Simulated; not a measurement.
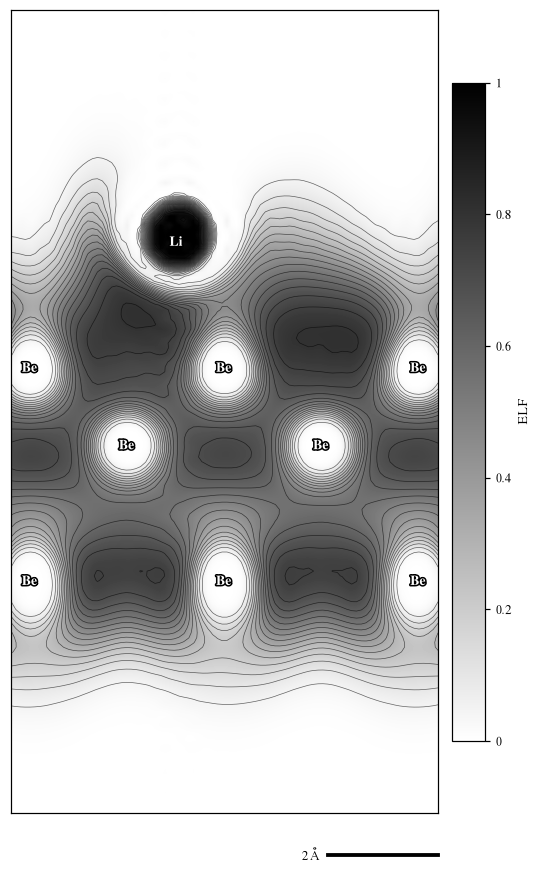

Figure. LiBe24 (slab). ELF on the (100) plane of the calculation cell, a cut from vacuum to vacuum.

A point of a scan over the structure, not its minimum; not relaxed (largest force 0.7 eV/Å); computed without spin polarisation.

These are results of DFT LDA, scalar-relativistic, plane waves, PAW, not measurements.

Core electrons are frozen (PAW), and the valence fields are smoothed inside the atomic spheres.

```xyz
25
Lattice="4.4524 0.0000 0.0000 0.0000 7.0332 0.0000 0.0000 0.0000 19.7999" Properties=species:S:1:pos:R:3 pbc="T T T"
Be    0.0000    2.6374    4.0000
Be    0.0000    6.1540    4.0000
Be    2.2262    2.6374    4.0000
Be    2.2262    6.1540    4.0000
Be    1.1131    0.8791    4.6427
Be    1.1131    4.3957    4.6427
Be    3.3393    0.8791    4.6427
Be    3.3393    4.3957    4.6427
Be    1.1131    2.6374    5.9279
Be    1.1131    6.1540    5.9279
Be    3.3393    2.6374    5.9279
Be    3.3393    6.1540    5.9279
Be    0.0000    0.8791    6.4577
Be    0.0000    4.3957    6.4577
Be    2.2262    0.8791    6.4577
Be    2.2262    4.3957    6.4577
Be    0.0000    2.6374    7.8600
Be    0.0000    6.1540    7.8600
Be    2.2262    2.6374    7.8600
Be    2.2262    6.1540    7.8600
Be    1.1131    0.8791    8.2999
Be    1.1131    4.3957    8.2999
Be    3.3393    0.8791    8.2999
Be    3.3393    4.3957    8.2999
Li    2.2262    1.7583   10.1409
```

**What do the fields say about this system?**

- The plane passes through Be and Li nuclei.
- Be–Be (2.25 Å): the ELF peaks at about 0.60 between the atoms.
- Li–Be (2.44 Å): the ELF reaches about 0.55 near the midpoint.
- The features right at Li lie inside the PAW spheres, where the map follows smoothed inner orbitals and isn't to be read closely.

Timing: the LDA relaxation behind this (25 atoms in its input) took 68 s (wall time) on 4 threads of Arm Neoverse N1, with a peak memory of 1.1 GiB. The command was `dft run input.yaml --threads 4 --pin off --max-ram 12288MiB --backend cpu --events-out ev --progress --plain --runs-dir out`. The host was shared, so the time is rough. The program was a development build.
